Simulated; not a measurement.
# Rb on the Cd site in RbCdF₃: how the atoms around it move

Rb on the Cd site in RbCdF₃, a crystal with space group Pm3̄m: charge state −1, in a supercell of 30 atoms. The atoms were relaxed with PBEsol.

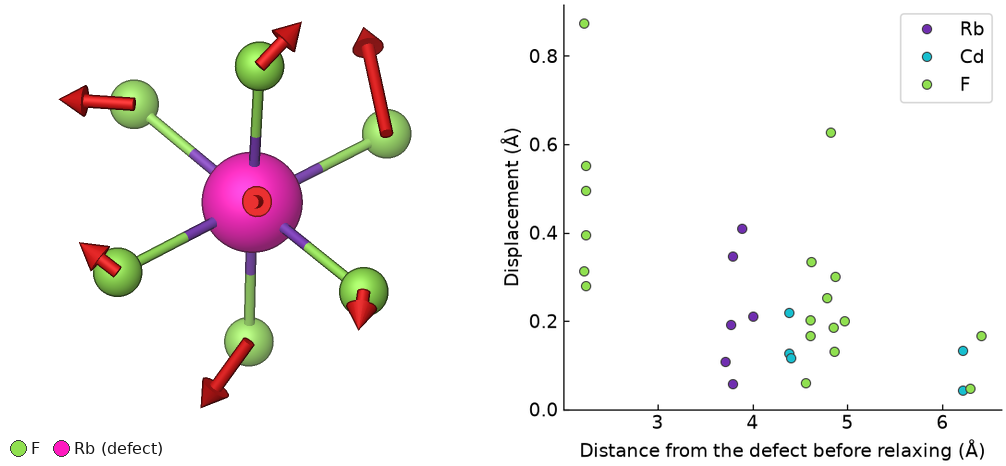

Left: the surroundings of the defect before relaxing, with arrows 2 times as long as the displacements. Right: how far each other atom moves.

The nearest neighbours of the Rb atom are six F. Their distance from it grows from 2.23 to 2.57 Å on average. Most of their motion is sideways. Rb itself leaves the site's centre by 0.28 Å. The largest displacement of another atom is 0.87 Å; beyond 3.1 Å, half the shortest distance between a defect and its periodic image, no atom moves by more than 0.63 Å.

The run (relaxation of atoms, PBEsol, Rb7Cd5F18, 30 atoms, charge -1, k-mesh 1×1×1, cutoff 420 eV) took 20 s on 4 threads of Arm Neoverse V2, shared host.
